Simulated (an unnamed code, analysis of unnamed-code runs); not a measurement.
# TaAlO4 (C2/m), V_O hop (2.5 Å): attempt frequency at charge +1

Aim: the prefactor of a hop in TaAlO4 (C2/m) (V_O hop (2.5 Å), charge +1) from the modes of the moving atom at the start and at the top of a path found beforehand. Model: a cell of 48 host atoms with 1 O taken out.

Method: plane-wave PAW DFT, LDA; finite-difference force constants of the moving atom alone, in the unnamed code.

## (1) The starting structure

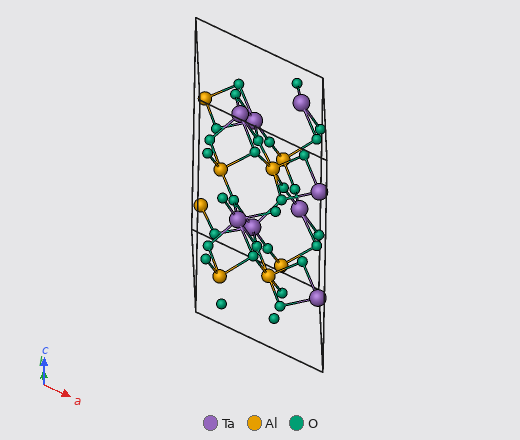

The cell as given, slightly off an axis (tantalum purple, aluminium orange, oxygen teal). Bonds to atoms that aren't drawn are left out.

The cell holds 47 atoms: 8 Ta, 8 Al and 31 O. Cell: a = 7.420 Å, b = 11.800 Å, c = 12.622 Å, α = 35.2°, β = 95.8°, γ = 78.5°. It derives from TaAlO4 (space group C2/m). Nearest the centre at fractional (0.610, 0.562, 0.640): O20 at 1.20 Å, Al16 at 1.59 Å, Ta3 at 1.67 Å, O44 at 2.28 Å, O26 at 2.31 Å, O36 at 2.42 Å, Al10 at 2.53 Å, O39 at 2.78 Å. The cell carries charge +1.

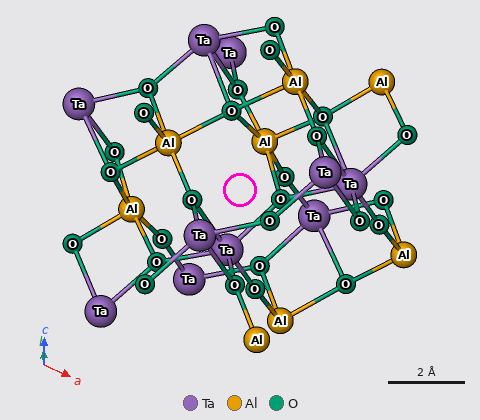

The atoms within 5 Å of the centre. A ring marks the middle of the ideal hop wherever no atom is near it.

The cell's shortest repeat is 7.4 Å.

## (2) Vibrations of the moving atom at the start point

Harmonic transition-state theory takes the prefactor from the modes at the minimum and at the top. Only the moving atom is displaced, by 0.02 Å, which takes six displaced runs and a reference; the host's atoms are held.

The input, qp1_M1.start.modes/input.yaml:

```yaml
crystal:
  lattice:
    - [-1.95138911, 3.74990733, 6.0985647]
    - [10.10038375, 0.0, 6.1005977]
    - [12.05177286, 3.74990733, 0.00203299]
  atoms:
    - { symbol: Ta, position: [0.06402381, 0.16966892, 0.43648386] }
    - { symbol: Ta, position: [0.06020406, 0.16262625, 0.93969606] }
    - { symbol: Ta, position: [0.56605593, 0.66889333, 0.43383971] }
    - { symbol: Ta, position: [0.56336221, 0.67034235, 0.93581175] }
    - { symbol: Ta, position: [0.43776279, 0.33288888, 0.06291304] }
    - { symbol: Ta, position: [0.4355281, 0.33272352, 0.56430027] }
    - { symbol: Ta, position: [0.93570123, 0.82943435, 0.06412832] }
    - { symbol: Ta, position: [0.93690121, 0.83374015, 0.56205641] }
    - { symbol: Al, position: [0.31030876, 0.5114103, 0.19022522] }
    - { symbol: Al, position: [0.30232966, 0.49876292, 0.69750993] }
    - { symbol: Al, position: [0.81026188, 0.01000718, 0.18960432] }
    - { symbol: Al, position: [0.80960179, 0.01212435, 0.68951317] }
    - { symbol: Al, position: [0.17459487, 1.00926951, 0.29282857] }
    - { symbol: Al, position: [0.19008069, 0.9887975, 0.80976358] }
    - { symbol: Al, position: [0.68963971, 0.48759214, 0.31018504] }
    - { symbol: Al, position: [0.70704389, 0.47681616, 0.82527934] }
    - { symbol: O, position: [0.2828385, 0.92356579, 0.22209784] }
    - { symbol: O, position: [0.28073354, 0.92230554, 0.71910779] }
    - { symbol: O, position: [0.78085362, 0.42070795, 0.21897432] }
    - { symbol: O, position: [0.77780223, 0.42861266, 0.71704237] }
    - { symbol: O, position: [0.2190242, 0.57892875, 0.28198198] }
    - { symbol: O, position: [0.21606911, 0.57282338, 0.78375617] }
    - { symbol: O, position: [0.7221436, 0.07807331, 0.27768104] }
    - { symbol: O, position: [0.71786789, 0.08011262, 0.78079778] }
    - { symbol: O, position: [0.40490328, 0.46149838, 0.09661883] }
    - { symbol: O, position: [0.40644993, 0.47019332, 0.59340148] }
    - { symbol: O, position: [0.90478648, 0.96401635, 0.09505284] }
    - { symbol: O, position: [0.90317215, 0.96322491, 0.59488822] }
    - { symbol: O, position: [0.09996652, 0.03295057, 0.40795091] }
    - { symbol: O, position: [0.0953446, 0.03619585, 0.90452808] }
    - { symbol: O, position: [0.59606766, 0.53729099, 0.40382677] }
    - { symbol: O, position: [0.59192691, 0.5409872, 0.89991674] }
    - { symbol: O, position: [0.31375226, 0.16019259, 0.19801531] }
    - { symbol: O, position: [0.3068074, 0.1676062, 0.69308155] }
    - { symbol: O, position: [0.80687295, 0.66488776, 0.1929507] }
    - { symbol: O, position: [0.80181814, 0.67211431, 0.68609421] }
    - { symbol: O, position: [0.192064, 0.33509408, 0.30719285] }
    - { symbol: O, position: [0.19018177, 0.32635253, 0.80967886] }
    - { symbol: O, position: [0.69463615, 0.83534294, 0.30522518] }
    - { symbol: O, position: [0.69259714, 0.83457271, 0.80771051] }
    - { symbol: O, position: [0.07462742, 0.79575814, 0.44214026] }
    - { symbol: O, position: [0.05958992, 0.79719979, 0.94024279] }
    - { symbol: O, position: [0.55918774, 0.29793816, 0.44063483] }
    - { symbol: O, position: [0.55771167, 0.31269846, 0.92519941] }
    - { symbol: O, position: [0.43955205, 0.70233789, 0.06044499] }
    - { symbol: O, position: [0.93794972, 0.20253949, 0.06192909] }
    - { symbol: O, position: [0.93939985, 0.20249559, 0.56028152] }
  symmetry: { detect: false }
total_charge: 1
basis:
  ecutwfc: 420
  xc_grid: 2
hamiltonian:
  xc: lda
kpoints:
  mp_grid: { grid: [1, 1, 1] }
magnetization:
  spin_polarized: true
  initial_magnetization: 1
  spin_locking: { lock_magnetization: hard }
scf:
  occupations: { method: fixed }
  max_iter: 80
phonons:
  supercell: [1, 1, 1]
  displaced_sites: [19]
  amplitude: 0.02
```

Launch:

```sh
$ dft run input.yaml --threads 4 --pin off --max-ram 7536MiB --backend cpu --events-out ev --progress --plain --runs-dir out
```

Numbers of over 12 decimals in the logs are rounded to 6 here.

Output:

```text
[... repeated set-up lines and file paths are left out, and long positions are rounded to six places ...]
Engine: dft, aarch64-unknown-linux-gnu
Pseudopotentials: kind: paw
Pseudopotential: Ta, paw, valence charge 13, recommended cutoff 420 eV (normal), Ta.paw
Pseudopotential: Al, paw, valence charge 3, recommended cutoff 420 eV (normal), Al.paw
Pseudopotential: O, paw, valence charge 6, recommended cutoff 420 eV (normal), O.paw
Functional definition: SPW92
  exchange = slater_x
  correlation = pw_c
Crystal: 47 atoms, lattice volume = 551.255 Å³
Basis set: ecut = 420 eV, 10815 PW (Γ), exchange–correlation on 100×160×180 points (8 copies of the dense FFT grid, shifted against one another)
Bands: 204, of which v1, the nominal top of the filled ones, is band 157 counted from 1 (156 counted from 0)
Symmetry: 1 space group operations
k-points: 1
Non-local potential: Ta, projectors of the file, l = 0: 3, l = 1: 2, l = 2: 2, l = 3: 1
Non-local potential: Al, projectors of the file, l = 0: 2, l = 1: 2, l = 2: 1
Non-local potential: O, projectors of the file, l = 0: 2, l = 1: 2, l = 2: 1
PAW form: soft (Blöchl's): semilocal exchange-correlation on the pseudo side does not see the compensation charge
PAW frozen core: Ta, regenerated for the run's functional, and the local potential with it (the file was generated under x = pbe(κ = 0.804, μ = 0.219515), c = pbe(β = 0.066725))
PAW frozen core: Al, regenerated for the run's functional, and the local potential with it (the file was generated under x = pbe(κ = 0.804, μ = 0.219515), c = pbe(β = 0.066725))
PAW frozen core: O, regenerated for the run's functional, and the local potential with it (the file was generated under x = pbe(κ = 0.804, μ = 0.219515), c = pbe(β = 0.066725))
PAW one-centre angular grid: Ta, 590 points (default); XC on 64 Gauss nodes
PAW one-centre angular grid: Al, 110 points (default); XC on 64 Gauss nodes
PAW one-centre angular grid: O, 110 points (default); XC on 64 Gauss nodes
Initial density: superposition of atomic densities (chi_scale 0.1, normalization cell, long waves kept (reshape's long-wave potential 0.27 eV rms))
Starting moments: Σ|m| = 1 μB on 47 of 47 sites
Initial wavefunctions: pseudopotential atomic-orbital guess
Functional: x = slater, c = lda
SCF 1 converged in 13 iterations: F = -98847.858505 eV  dr2 = 8.12e-8
  greatest PAW one-centre occupation: 1.000 electrons in one spin orbital (limit 2), on the Ta atom at site 2 (counted from 0), in its partial waves of l = 0
Initial density: read from a saved state, or passed on in memory by an earlier SCF of this step, an earlier step, the calling program or the single point that the run made first
Stability of the state it starts from, as read at its close in the collinear treatment: not read negative (Ritz values of 1 − χ₀K, real part plus size of imaginary part, from 1.0 to 1.0, by its mixing steps under no symmetry); [...]
Starting moments: Σ|m| = 1 μB on 47 of 47 sites; this step starts from the density that it was given
iter 1 solved again at ethr=5.90e-8 eV; its pass at ethr=3.10e-3 eV (dr2=1.85e-4 eV) is discarded
SCF iter   1: F=—  HF=-98847.858497 eV  |F-HF|=—  |Δ(HF+E_count)|=         —  Δρ=1.98e-6 (↑1.98e-6 ↓1.96e-6)  dr2=7.89e-8  dr2_m=2.18e-10  M=1.000 μB ∫|m|=1.035 μB  β_m=0.30  ethr=5.90e-8  ⟨swp⟩=4.0  Hψ=2659  notcnv=0  defer=90
preconditioner: auto → Resta (q_TF=auto, 2.483 Å⁻¹)  ε∞=4.6  [insulator: Δε(μ)=1.666 eV  Ē_g=13.106 eV  n_scr=128 (ndim 8)  ℏωp=25.0 eV  f_vac=0.090  ε∞_Penn≈4.6]
spin=Collinear: Resta preconditioning applied to the charge; magnetization (m = ρ↑ − ρ↓) channel mixes plain (no charge-response kernel on spin).
SCF iter   2: F=—  HF=-98847.858505 eV  |F-HF|=—  |Δ(HF+E_count)|=   7.67e-6  Δρ=9.14e-7 (↑9.14e-7 ↓8.97e-7)  dr2=2.21e-8  dr2_m=9.82e-11  M=1.000 μB ∫|m|=1.035 μB  β_m=0.41  ethr=2.52e-11  ⟨swp⟩=3.0  Hψ=886  notcnv=0  defer=88
SCF iter   3: F=—  HF=-98847.858505 eV  |F-HF|=—  |Δ(HF+E_count)|=   1.38e-9  Δρ=4.86e-7 (↑4.86e-7 ↓4.77e-7)  dr2=8.04e-9  dr2_m=2.39e-11  M=1.000 μB ∫|m|=1.035 μB  β_m=0.63  ethr=7.07e-12  ⟨swp⟩=2.0  Hψ=492  notcnv=0  defer=88
SCF iter   4: F=—  HF=-98847.858505 eV  |F-HF|=—  |Δ(HF+E_count)|=   2.30e-9  Δρ=3.55e-7 (↑3.54e-7 ↓3.55e-7)  dr2=3.05e-9  dr2_m=8.56e-13  M=1.000 μB ∫|m|=1.035 μB  β_m=0.57  ethr=2.57e-12  ⟨swp⟩=2.0  Hψ=533  notcnv=0  defer=88
SCF iter   5: F=-98847.858505 eV  HF=-98847.858505 eV  |F-HF|=2.91e-11  |Δ(HF+E_count)|=  1.60e-10  Δρ=8.25e-8 (↑8.25e-8 ↓7.76e-8)  dr2=1.29e-10  dr2_m=2.24e-12  M=1.000 μB ∫|m|=1.035 μB  ethr=1.00e-12  ⟨swp⟩=10.0  Hψ=2141  notcnv=0
SCF 2 converged in 5 iterations: F = -98847.858505 eV  dr2 = 1.29e-10
Initial density: handed on by an earlier stage of this run
Initial wavefunctions: those handed on with the density
iter 1 solved again at ethr=3.65e-7 eV; its pass at ethr=3.10e-3 eV (dr2=1.14e-3 eV) is discarded
SCF iter   1: F=—  HF=-98847.856465 eV  |F-HF|=—  |Δ(HF+E_count)|=         —  Δρ=2.41e-4 (↑2.36e-4 ↓2.41e-4)  dr2=1.30e-3  dr2_m=6.82e-6  M=1.000 μB ∫|m|=1.035 μB  β_m=0.30  ethr=3.65e-7  ⟨swp⟩=3.0  Hψ=1461  notcnv=0  defer=84
[...]
SCF 4 converged in 6 iterations: F = -98847.855979 eV  dr2 = 6.02e-11
[...]
SCF 5 converged in 10 iterations: F = -98847.852762 eV  dr2 = 6.53e-11
[...]
SCF 6 converged in 7 iterations: F = -98847.852728 eV  dr2 = 9.22e-11
[...]
SCF iter   8: F=—  HF=-98847.857013 eV  |F-HF|=—  |Δ(HF+E_count)|=   1.15e-9  Δρ=2.52e-7 (↑2.52e-7 ↓2.52e-7)  dr2=1.39e-9  dr2_m=7.81e-13  M=1.000 μB ∫|m|=1.035 μB  β_m=0.73  ethr=1.54e-12  ⟨swp⟩=2.0  Hψ=525  notcnv=0  defer=78
SCF iter   9: F=—  HF=-98847.857013 eV  |F-HF|=—  |Δ(HF+E_count)|=  7.28e-11  Δρ=8.55e-8 (↑8.47e-8 ↓8.55e-8)  dr2=1.76e-10  dr2_m=2.58e-13  M=1.000 μB ∫|m|=1.035 μB  β_m=0.78  ethr=1.00e-12  ⟨swp⟩=2.0  Hψ=525  notcnv=0  defer=78
SCF iter  10: F=-98847.857013 eV  HF=-98847.857013 eV  |F-HF|=4.37e-11  |Δ(HF+E_count)|=  5.82e-11  Δρ=3.70e-8 (↑3.70e-8 ↓3.70e-8)  dr2=3.18e-11  dr2_m=4.65e-14  M=1.000 μB ∫|m|=1.035 μB  ethr=1.00e-12  ⟨swp⟩=4.0  Hψ=1046  notcnv=0
SCF 7 converged in 10 iterations: F = -98847.857013 eV  dr2 = 3.18e-11
iter 1 solved again at ethr=8.36e-10 eV; its pass at ethr=3.10e-3 eV (dr2=2.62e-6 eV) is discarded
SCF iter   1: F=—  HF=-98847.857010 eV  |F-HF|=—  |Δ(HF+E_count)|=         —  Δρ=2.39e-5 (↑2.20e-5 ↓2.39e-5)  dr2=2.04e-6  dr2_m=1.53e-8  M=1.000 μB ∫|m|=1.035 μB  β_m=0.30  ethr=8.36e-10  ⟨swp⟩=4.0  Hψ=1423  notcnv=0  defer=78
SCF iter   2: F=—  HF=-98847.857010 eV  |F-HF|=—  |Δ(HF+E_count)|=   8.05e-8  Δρ=1.59e-5 (↑1.47e-5 ↓1.59e-5)  dr2=5.18e-7  dr2_m=8.05e-9  M=1.000 μB ∫|m|=1.035 μB  β_m=0.44  ethr=6.52e-10  ⟨swp⟩=2.0  Hψ=573  notcnv=0  defer=78
SCF iter   3: F=—  HF=-98847.857010 eV  |F-HF|=—  |Δ(HF+E_count)|=   1.43e-7  Δρ=6.37e-6 (↑5.92e-6 ↓6.37e-6)  dr2=7.99e-8  dr2_m=1.42e-9  M=1.000 μB ∫|m|=1.035 μB  β_m=0.59  ethr=1.65e-10  ⟨swp⟩=2.0  Hψ=493  notcnv=0  defer=78
SCF iter   4: F=—  HF=-98847.857010 eV  |F-HF|=—  |Δ(HF+E_count)|=   3.33e-8  Δρ=2.79e-7 (↑2.68e-7 ↓2.79e-7)  dr2=1.32e-9  dr2_m=6.96e-12  M=1.000 μB ∫|m|=1.035 μB  β_m=0.70  ethr=2.55e-11  ⟨swp⟩=2.0  Hψ=458  notcnv=0  defer=78
SCF iter   5: F=—  HF=-98847.857010 eV  |F-HF|=—  |Δ(HF+E_count)|=  1.02e-10  Δρ=1.63e-7 (↑1.63e-7 ↓1.61e-7)  dr2=4.69e-10  dr2_m=1.58e-12  M=1.000 μB ∫|m|=1.035 μB  β_m=0.69  ethr=1.00e-12  ⟨swp⟩=2.0  Hψ=566  notcnv=0  defer=78
SCF iter   6: F=-98847.857010 eV  HF=-98847.857010 eV  |F-HF|=1.46e-11  |Δ(HF+E_count)|=  1.02e-10  Δρ=4.03e-8 (↑4.00e-8 ↓4.03e-8)  dr2=3.53e-11  dr2_m=1.64e-13  M=1.000 μB ∫|m|=1.035 μB  ethr=1.00e-12  ⟨swp⟩=3.0  Hψ=1258  notcnv=0
SCF 8 converged in 6 iterations: F = -98847.857010 eV  dr2 = 3.53e-11
SCF converged after 5 iterations
Magnetization: 1.0000 μB (157.0000 up, 156.0000 down)
Absolute magnetization: 1.0369 μB (∫|ρ↑−ρ↓|, with the PAW one-centre terms)
Spin contamination: 0.0011 ħ² per cell (⟨S²⟩ above its minimum at these occupations)
Per-site moments (μB) at R_I (Å): [(0.00100808, 0.740457), (0.00723209, 0.742087), (0.053369, 0.743867), [... 44 left out ...]
Free energy (F): -98847.858505 eV
Harris-Foulkes:  -98847.858505 eV  (|F-HF|=2.91e-11)
Internal energy: -98847.858505 eV  (E = F + TS)
E sigma→0 (E₀):  -98847.858505 eV
Fermi energy:    9.071374 (↑ 9.071374, ↓ 6.482255) eV
--- Per-component energies (eV) ---
  E_band       = -2159.229183
  E_kinetic    = 8556.850927
  E_local      = -21814.079986  (includes V_loc(G=0)·N_el)
  E_nonlocal   = 1795.657501
  E_hartree    = 8096.002877
  E_xc         = -4292.994461
  E_vxc        = -4752.142957  (∫ρ·V_xc dr)
  E_paw        = -73316.121466  (= ΣΔE_a)
  E_vpaw       = -2137.599391  (= ΣTr[D̂ρ^β])
  E_aug_tail   = 0.079611  (compensation charges beyond the density's cutoff)
  E_ewald      = -17878.775029
  E_core_change = 5.521521  (= ΣΔE_core)
  E_smearing   = -0.000000  (= −TS)
  E_closure    = -0.000000  (closes the sum)
  E_deformation_potential = 16.336094  (in the stress; not in F)
  Σ components = -98847.858505   (vs F -98847.858505, Δ=0.00e0)
--- Forces (eV/Å), atoms counted from 1 ---
  atom   1  Ta     0.00663161    -0.00028992    -0.00136897
  atom   2  Ta    -0.00412664    -0.00066334    -0.01011061
  atom   3  Ta    -0.00131238    -0.00027676     0.00000749
  [... 6 atoms left out ...]
  atom  10  Al    -0.00333858     0.00036640     0.00118554
  [... 5 atoms left out ...]
  atom  16  Al    -0.00420639    -0.00132827     0.00255730
  atom  17  O      0.00254773    -0.00063702     0.00016916
  [... 2 atoms left out ...]
  atom  20  O      0.00344231     0.00039562    -0.00012033
  [... 5 atoms left out ...]
  atom  26  O      0.00421674    -0.00020132     0.00239529
  [... 9 atoms left out ...]
  atom  36  O     -0.00030380    -0.00215524    -0.00009994
  [... 2 atoms left out ...]
  atom  39  O      0.00140448    -0.00000339     0.00198502
  [... 4 atoms left out ...]
  atom  44  O     -0.00032419    -0.00250584    -0.00062981
  [... 1 atom left out ...]
  atom  46  O      0.00103198    -0.00078420     0.00096181
  [... 1 atom left out ...]
  max |Σ_I F_I| component: 4.44e-7 eV/Å
--- Band table (eV) ---
  k-point 0 ↑: bands = ["-60.3457", "-60.2717", "-60.2701", "-60.1936", [... 196 left out ...] "16.0724", "16.6359", "16.7520", "16.7817"]
  k-point 0 ↓: bands = ["-60.3372", "-60.2652", "-60.2636", "-60.1764", [... 196 left out ...] "16.0894", "16.7597", "16.7615", "16.8239"]
--- Phonons: 6 displaced members + reference (amplitude 0.02 Å, Σ member SCF iterations 50) ---
  symmetry images taken by strict's conditions (phonons.symmetry_images: auto; settled by no image being taken that strict refuses)
  force constants formed among 1 of 47 sites (O 19); the other 46 at rest. The modes move the named sites alone.
  the frequencies, the zero-point energy and the sums are of the block with the acoustic sum rule laid on its rows. Row sums over every site: 1.1e-4 eV/Å² at the most
  transpose residual: 1.1e-3 eV/Å²
  largest component of a force at the reference: 3.4e-3 eV/Å on a named site, 1.0e-2 eV/Å on a site at rest
  frequencies among the named sites at Γ of the cell (cm⁻¹): 350.65 453.83 708.23
  unstable modes among the named sites: 0
  frequencies as built, with no sum rule (cm⁻¹): 350.65 453.83 708.23
  zero-point energy: 0.093777 eV/cell   skipped modes (ω ≤ 0): 0
  not written: the harmonic force-constant file, the file of eigenvectors (these modes' are written with the force constants), the density of states and the dispersion, which are of every site
```

Run time: 42 s. Hardware: 4 threads of Arm Neoverse V2, shared host; peak memory 1 GiB; 2.7 min of CPU time.

Numbers from this step:

- free energy: -98847.8585 eV
- total moment: 1 μB
- integral of the absolute spin density: 1.037 μB
- spin contamination: 0.001051
- frequencies of moving atom: 350.7, 453.8, 708.2 cm⁻¹ (negative: imaginary)

The three modes are 351, 454 and 708 cm⁻¹: all real, a minimum for this atom with the others held.

(Continued in part 2 of 2.)

[Logs are printed without paths, hosts, clocks, repeated set-up lines and the standing remarks that a program may print on its own settings, such as how far it seeks lower states.]

[Hosts, paths, dates, database ids (printed as entryN), source tags and the programs' standing remarks are cut or masked in the printed files.]
